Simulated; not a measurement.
# Simulated XPS, UPS and emission spectra of PbBi2Te2S2, part 2 of 3

What would valence photoemission of PbBi2Te2S2 look like, and what sets its shape? Spin–orbit coupling is left out of the bands throughout.

DFT, PBE, plane-wave PAW, default files, scalar-relativistic (the session's first sound run).

So far: Starting point; Self-consistent run, DOS and bands.

**2. Self-consistent run, DOS and bands (continued)**

How the area divides among the shells (%):

| shell | 21.2 eV | 60 eV | 1486.7 eV | 2150 eV | 5950 eV |
| --- | --- | --- | --- | --- | --- |
| Bi 6s | 2.0 | 0.0 | 1.9 | 2.1 | 4.1 |
| Bi 6p | 21.4 | 0.5 | 1.5 | 1.7 | 3.0 |
| Bi 5d | 0.0 | 66.3 | 56.6 | 57.4 | 54.2 |
| Pb 6s | 1.3 | 0.0 | 0.8 | 0.9 | 1.8 |
| Pb 6p | 4.1 | 0.1 | 0.3 | 0.4 | 0.7 |
| Pb 5d | 0.0 | 28.7 | 26.2 | 26.4 | 24.2 |
| Te 5s | 0.1 | 0.4 | 3.0 | 3.0 | 4.7 |
| Te 5p | 38.3 | 0.4 | 4.6 | 4.3 | 4.5 |
| S 3s | 0.0 | 1.4 | 3.4 | 2.9 | 2.5 |
| S 3p | 32.8 | 2.2 | 1.6 | 0.9 | 0.2 |

Cross sections used, in Mb an electron:

```
shell  21.2 eV  60 eV  1486.7 eV  2150 eV  5950 eV
Bi 6s     0.44  0.022     5.5e-4   3.0e-4   5.3e-5
Bi 6p      1.4  0.071     3.6e-4   2.0e-4   3.2e-5
Bi 5d        -    3.4     0.0041   0.0021   1.8e-4
Pb 6s     0.31  0.020     4.9e-4   2.7e-4   4.6e-5
Pb 6p     0.99  0.053     2.8e-4   1.6e-4   2.4e-5
Pb 5d        -    2.6     0.0037   0.0018   1.5e-4
Te 5s    0.034  0.061     8.4e-4   4.3e-4   6.2e-5
Te 5p      1.4  0.050     6.2e-4   3.1e-4   3.1e-5
 S 3s        -   0.19     9.8e-4   4.3e-4   3.4e-5
 S 3p      1.1   0.18     2.5e-4   8.0e-5   2.5e-6
```

At this level the gap is 0.32 eV on the path.

**3. With LDA**

This step: DFT, LDA, plane-wave PAW, default files, scalar-relativistic.

The run is repeated with LDA on the same cell, to see how much the levels hang on the functional.

File input.yaml:

```yaml
crystal:
  lattice:
    - [2.136105, 1.2332807968, 26.9100333333]
    - [-2.136105, 1.2332807968, 26.9100333333]
    - [0.0, -2.4665615935, 26.9100333333]
  atoms:
    - { symbol: Bi, position: [0.85483, 0.85483, 0.85483] }
    - { symbol: Bi, position: [0.14517, 0.14517, 0.14517] }
    - { symbol: Bi, position: [0.06385, 0.06385, 0.06385] }
    - { symbol: Bi, position: [0.93615, 0.93615, 0.93615] }
    - { symbol: Pb, position: [0.35449, 0.35449, 0.35449] }
    - { symbol: Pb, position: [0.64551, 0.64551, 0.64551] }
    - { symbol: Te, position: [0.21025, 0.21025, 0.21025] }
    - { symbol: Te, position: [0.78975, 0.78975, 0.78975] }
    - { symbol: Te, position: [0.41926, 0.41926, 0.41926] }
    - { symbol: Te, position: [0.58074, 0.58074, 0.58074] }
    - { symbol: S, position: [0.5, 0.5, 0.5] }
    - { symbol: S, position: [0.0, 0.0, 0.0] }
    - { symbol: S, position: [0.7088, 0.7088, 0.7088] }
    - { symbol: S, position: [0.2912, 0.2912, 0.2912] }
kpoints:
  mp_grid: { grid: [6, 6, 6] }
  band_path:
    path:
      - [[0.0, 0.0, 0.0], [0.5, 0.5, 0.5], [0.831933, 0.168067, 0.5]]
      - [[0.5, -0.168067, 0.168067], [0.5, 0.0, 0.0], [0.0, 0.0, 0.0], [0.334033, -0.334033, 0.0]]
      - [[0.665967, 0.0, 0.334033], [0.5, 0.0, 0.5], [0.0, 0.0, 0.0]]
    npoints: 8
scf:
  occupations: { method: fermi_dirac, width: 0.02 }
  n_extra_bands: 32
hamiltonian:
  xc: lda
  pseudopotentials: { kind: paw }
output:
  forces: true
  stress: true
  dos:
    projected: true
    de: 0.05
    e_range: [-28, 12]
    nscf_kmesh: { grid: [10, 10, 10] }
  fatbands: true
```

Run with:

```bash
$ dft run input.yaml --threads 4 --pin off --max-ram 8192MiB --backend cpu --events-out ev --progress --plain --runs-dir out
```

Numbers of over 12 decimals in the logs are rounded to 6 here.

What it wrote:

```text
[...]
Crystal: 14 atoms, lattice volume = 425.354 Å³
Basis set: ecut = 420 eV, 8285 PW (Γ), FFT grids on a1−a3, a2−a3, a3
Bands: 120, of which v1, the nominal top of the filled ones, is band 88 counted from 1 (87 counted from 0)
Symmetry: 12 space group operations
[...]
k-points: 32 of 216
[...]
SCF iter   1: F=—  HF=-102339.803911 eV  |F-HF|=—  |Δ(HF+E_count)|=         —  Δρ=4.71e-3  dr2=1.09e-1  ethr=1.77e-3  ⟨swp⟩=6.0  Hψ=16026  notcnv=0  defer=422
[...]
SCF iter  10: F=-102339.766213 eV  HF=-102339.766213 eV  |F-HF|=8.88e-10  |Δ(HF+E_count)|=   6.58e-9  Δρ=1.07e-6  dr2=8.94e-9  ethr=5.68e-11  ⟨swp⟩=16.6  Hψ=24875  notcnv=0
SCF 1 converged in 10 iterations: F = -102339.766213 eV  dr2 = 8.94e-9
[...]
NSCF: frozen V_eff on 59 k-points
[...]
SCF converged after 10 iterations
Free energy (F): -102339.766213 eV
[...]
Internal energy: -102339.766201 eV  (E = F + TS)
E sigma→0 (E₀):  -102339.766207 eV
Entropy (-TS):   -0.000012 eV (-0.001 meV/atom)
Fermi energy:    8.163345 eV
[...]
--- Forces (eV/Å), atoms counted from 1 ---
  atom   1  Bi     0.00000000    -0.00000000    -0.01157455
  atom   2  Bi     0.00000000     0.00000000     0.01157455
  atom   3  Bi     0.00000000     0.00000000     0.01455131
  atom   4  Bi     0.00000000    -0.00000000    -0.01455131
  atom   5  Pb     0.00000000     0.00000000     0.01526008
  atom   6  Pb     0.00000000    -0.00000000    -0.01526008
  atom   7  Te     0.00000000    -0.00000000    -0.17626070
  atom   8  Te     0.00000000     0.00000000     0.17626070
  atom   9  Te     0.00000000    -0.00000000    -0.21174500
  atom  10  Te     0.00000000     0.00000000     0.21174500
  atom  11  S      0.00000000     0.00000000     0.00000000
  atom  12  S     -0.00000000     0.00000000    -0.00000000
  atom  13  S      0.00000000    -0.00000000    -0.02469097
  atom  14  S      0.00000000     0.00000000     0.02469097
  max |Σ_I F_I| component: 2.78e-17 eV/Å
--- Stress (GPa, compression-positive) ---
       -3.117156       0.000000       0.000000
        0.000000      -3.117156       0.000000
        0.000000       0.000000      -2.995684
  P = ⅓ Tr σ = -3.0767 GPa (-30.767 kbar)
--- Band table (eV; the first three rows and the last of 32) ---
  k-point 0: bands = [... 84 lower, 7.2983, 7.3162, 7.5250, 8.0551, 8.2712, 8.8294, 9.0989, 9.2628, ... 28 higher]
  k-point 1: bands = [... 84 lower, 7.2124, 7.2933, 7.5053, 7.7040, 9.0112, 9.2165, 9.4739, 9.6411, ... 28 higher]
  k-point 2: bands = [... 84 lower, 6.9557, 7.0488, 7.1878, 7.7087, 8.8525, 9.4198, 9.7886, 9.8847, ... 28 higher]
  k-point 31: bands = [... 84 lower, 7.2942, 7.2942, 7.7103, 7.8294, 8.5562, 8.5850, 9.1772, 9.2771, ... 28 higher]
```

The job ended after 2.9 min (4 threads of Arm Neoverse V2, shared host; peak memory 3.2 GiB; 11 min of CPU time).

Numbers from this step:

- free energy: -102339.7662 eV
- Fermi energy: 8.163 eV
- pressure: -3.077 GPa
- gap on the k-mesh: 0.2160 eV
- share of occupied states in no projected shell: 0.0034 of the occupied states in the window
- gap on the path: 0.216 eV
- least direct gap on the path: 0.216 eV

Electronic bands along the path, in eV, zero at the valence-band maximum; v1 is the highest filled band, c1 the lowest empty one:

```csv
point,v4,v3,v2,v1,c1,c2,c3,c4
Γ,-0.76,-0.74,-0.53,0.00,0.22,0.77,1.04,1.21
T,-0.76,-0.76,-0.34,-0.23,0.50,0.53,1.12,1.22
H2,-0.98,-0.94,-0.78,-0.74,1.47,1.71,1.76,2.08
jump to H0,-0.98,-0.94,-0.78,-0.74,1.47,1.71,1.76,2.08
L,-1.32,-1.13,-0.87,-0.63,0.96,1.17,1.71,1.90
Γ,-0.76,-0.74,-0.53,0.00,0.22,0.77,1.04,1.21
S0,-1.04,-0.87,-0.81,-0.73,1.47,1.72,1.75,2.08
jump to S2,-1.04,-0.87,-0.81,-0.73,1.47,1.72,1.75,2.08
F,-1.39,-1.08,-0.93,-0.44,0.75,1.33,1.74,1.77
Γ,-0.76,-0.74,-0.53,0.00,0.22,0.77,1.04,1.21
```

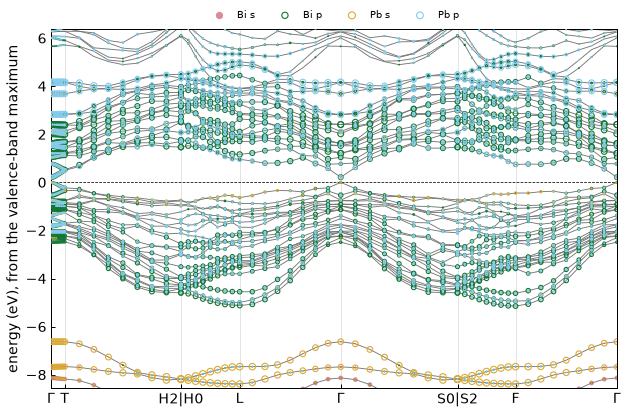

Electronic bands along the path; dots are coloured as in the legend, and their area grows with the weight.

The DOS has structure finer than the step of the table below, so its rows give means over 2 eV, whole bins alone (the curve runs from -24.4 to 6.73 eV). Peaks (eV: height): total -22.9: 400, -16.6: 144; S 3p -3.2: 5.14, -2.2: 5.53, -1.3: 4.98, -0.7: 5.49; Te 5p -3.4: 3.92, -2.2: 4.71, -1.5: 6.44, -1.1: 6.96; Bi 6p 1.4: 4.85, 1.6: 5.15, 1.8: 5.95, 2.5: 6.06; Te 5s -11.3: 5.42, -10.0: 3.56.

Table of DOS by E, zero at the valence-band maximum; means over each step; 7 of 11 lines; values in states/eV/cell:

```csv
E (eV),total,S 3p,Te 5p,Bi 6p,Te 5s,Bi 6s,S 3s
-22,20.0,0.00569,0.00989,0.00112,0.00476,5.7e-5,0.00269
-20,0,0,0,0,0,0,0
-18,0,0,0,0,0,0,0
-16,10.0,0.0193,2.5e-5,0.00123,7.9e-6,2.5e-4,0.0246
-14,0.700,0.00627,0.0188,0.0356,0.0750,0.237,0.282
-12,7.10,0.0791,0.160,0.433,1.50,1.68,2.83
-10,3.71,0.0845,0.120,0.165,1.76,1.41,0.130
-8,2.40,0.310,0.0155,0.0260,0.204,0.212,0.211
-6,0.183,0.0366,0.0239,0.0415,0.00259,0.00215,0.0220
-4,8.02,2.84,1.99,2.31,0.0981,0.0414,0.0498
-2,12.2,4.59,4.49,1.83,0.113,0.191,0.103
0,3.96,1.33,1.69,0.369,0.0395,0.166,0.0408
2,9.85,0.735,2.31,4.38,0.140,0.0370,0.251
4,9.17,1.66,0.956,1.94,0.0392,0.00966,0.0304
```

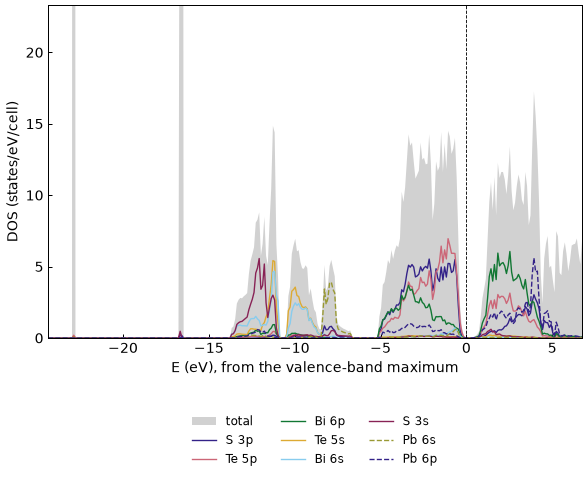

DOS, plotted against E. The peaks of deep states run off the scale.

The two runs compared:

```csv
quantity,this run,base run,difference
gap on the path (eV),0.216,0.3182,-0.102
least direct gap on the path (eV),0.216,0.3182,-0.102
gap on the k-mesh (eV),0.21604,0.31816,-0.102
```

One result that differs is the gap on the path, 0.216 eV against 0.318 eV.

**4. With PBEsol**

This step: DFT, PBEsol, plane-wave PAW, default files, scalar-relativistic.

The run is repeated with PBEsol on the same cell, to see how much the levels hang on the functional.

Changes to input.yaml since step 3:

```diff
@@ -32,3 +32,3 @@
 hamiltonian:
-  xc: lda
+  xc: pbesol
   pseudopotentials: { kind: paw }
```

What it wrote:

```text
[...]
Crystal: 14 atoms, lattice volume = 425.354 Å³
Basis set: ecut = 420 eV, 8285 PW (Γ), FFT grids on a1−a3, a2−a3, a3, exchange–correlation on 60×60×384 points (8 copies of the dense FFT grid, shifted against one another)
Bands: 120, of which v1, the nominal top of the filled ones, is band 88 counted from 1 (87 counted from 0)
Symmetry: 12 space group operations
[...]
k-points: 32 of 216
[...]
SCF iter   1: F=—  HF=-103628.552395 eV  |F-HF|=—  |Δ(HF+E_count)|=         —  Δρ=3.21e-3  dr2=8.30e-2  ethr=1.77e-3  ⟨swp⟩=6.1  Hψ=15726  notcnv=0  defer=421
[...]
SCF iter  10: F=-103628.522431 eV  HF=-103628.522431 eV  |F-HF|=1.47e-9  |Δ(HF+E_count)|=   3.82e-8  Δρ=1.17e-6  dr2=1.43e-8  ethr=5.68e-11  ⟨swp⟩=16.7  Hψ=24680  notcnv=0
SCF 1 converged in 10 iterations: F = -103628.522431 eV  dr2 = 1.43e-8
[...]
SCF converged after 10 iterations
Free energy (F): -103628.522431 eV
[...]
Internal energy: -103628.522424 eV  (E = F + TS)
E sigma→0 (E₀):  -103628.522428 eV
Entropy (-TS):   -0.000007 eV (-0.001 meV/atom)
Fermi energy:    8.362335 eV
[...]
--- Forces (eV/Å), atoms counted from 1 ---
  atom   1  Bi     0.00000000    -0.00000000    -0.05765415
  atom   2  Bi     0.00000000     0.00000000     0.05765415
  atom   3  Bi     0.00000000    -0.00000000    -0.02740408
  atom   4  Bi     0.00000000     0.00000000     0.02740408
  atom   5  Pb     0.00000000     0.00000000     0.01984376
  atom   6  Pb     0.00000000    -0.00000000    -0.01984376
  atom   7  Te     0.00000000    -0.00000000    -0.07568190
  atom   8  Te     0.00000000     0.00000000     0.07568190
  atom   9  Te     0.00000000    -0.00000000    -0.11071576
  atom  10  Te     0.00000000     0.00000000     0.11071576
  atom  11  S     -0.00000000     0.00000000     0.00000000
  atom  12  S     -0.00000000     0.00000000     0.00000000
  atom  13  S      0.00000000    -0.00000000    -0.00705333
  atom  14  S      0.00000000     0.00000000     0.00705333
  max |Σ_I F_I| component: 1.39e-17 eV/Å
--- Stress (GPa, compression-positive) ---
       -1.788377       0.000000       0.000000
        0.000000      -1.788377       0.000000
        0.000000       0.000000      -1.581625
  P = ⅓ Tr σ = -1.7195 GPa (-17.195 kbar)
--- Band table (eV; the first three rows and the last of 32) ---
  k-point 0: bands = [... 84 lower, 7.4674, 7.5043, 7.7215, 8.2411, 8.4832, 9.0222, 9.3028, 9.4689, ... 28 higher]
  k-point 1: bands = [... 84 lower, 7.3773, 7.4676, 7.6847, 7.8855, 9.2203, 9.4215, 9.6773, 9.8518, ... 28 higher]
  k-point 2: bands = [... 84 lower, 7.1260, 7.2081, 7.3682, 7.8874, 9.0626, 9.6208, 9.9932, 10.0988, ... 28 higher]
  k-point 31: bands = [... 84 lower, 7.4637, 7.4637, 7.9048, 8.0240, 8.7554, 8.7875, 9.3747, 9.4825, ... 28 higher]
```

Elapsed: 2.9 min, on 4 threads; peak memory 3.2 GiB.

This step gave:

| Item | Value |
| --- | --- |
| free energy | -103628.5224 eV |
| Fermi energy | 8.362 eV |
| pressure | -1.719 GPa |
| gap on the k-mesh | 0.2421 eV |
| share of occupied states in no projected shell | 0.0035 of the occupied states in the window |
| gap on the path | 0.2421 eV |
| least direct gap on the path | 0.2421 eV |

Electronic bands along the path, in eV, zero at the valence-band maximum; v1 is the highest filled band, c1 the lowest empty one:

```csv
point,v4,v3,v2,v1,c1,c2,c3,c4
Γ,-0.77,-0.74,-0.52,0.00,0.24,0.78,1.06,1.23
T,-0.78,-0.78,-0.34,-0.22,0.51,0.55,1.13,1.24
H2,-0.99,-0.95,-0.79,-0.75,1.49,1.73,1.78,2.11
jump to H0,-0.99,-0.95,-0.79,-0.75,1.49,1.73,1.78,2.11
L,-1.33,-1.15,-0.88,-0.63,0.98,1.18,1.73,1.92
Γ,-0.77,-0.74,-0.52,0.00,0.24,0.78,1.06,1.23
S0,-1.05,-0.89,-0.83,-0.75,1.49,1.74,1.77,2.11
jump to S2,-1.05,-0.89,-0.83,-0.75,1.49,1.74,1.77,2.11
F,-1.40,-1.11,-0.95,-0.45,0.77,1.34,1.76,1.80
Γ,-0.77,-0.74,-0.52,0.00,0.24,0.78,1.06,1.23
```

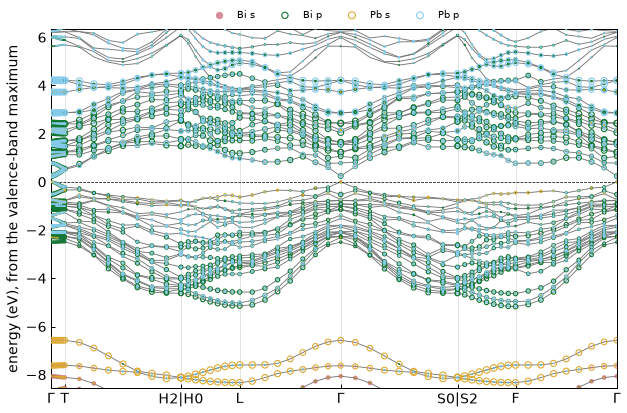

Electronic bands along the path; dots are coloured as in the legend, and their area grows with the weight.

The two runs compared:

```
                         quantity  this run  base run  difference
             gap on the path (eV)    0.2421    0.3182     -0.0761
least direct gap on the path (eV)    0.2421    0.3182     -0.0761
           gap on the k-mesh (eV)   0.24209   0.31816     -0.0761
```

One result that differs is the gap on the path, 0.242 eV against 0.318 eV.

(Continued in part 3 of 3.)

[Logs are printed without paths, hosts, clocks, repeated set-up lines and the standing remarks that a program may print on its own settings, such as how far it seeks lower states.]

[Hosts, paths, dates, database ids (printed as entryN), source tags and the programs' standing remarks are cut or masked in the printed files.]

[Maps of the electrostatic potential energy from the program leave out the sawtooth potential of an applied field or a dipole correction, so their vacuum need not be flat; work functions include it.]

[Peak lists hold at most the 14 tallest peaks of each spectrum; further lines can be left out.]
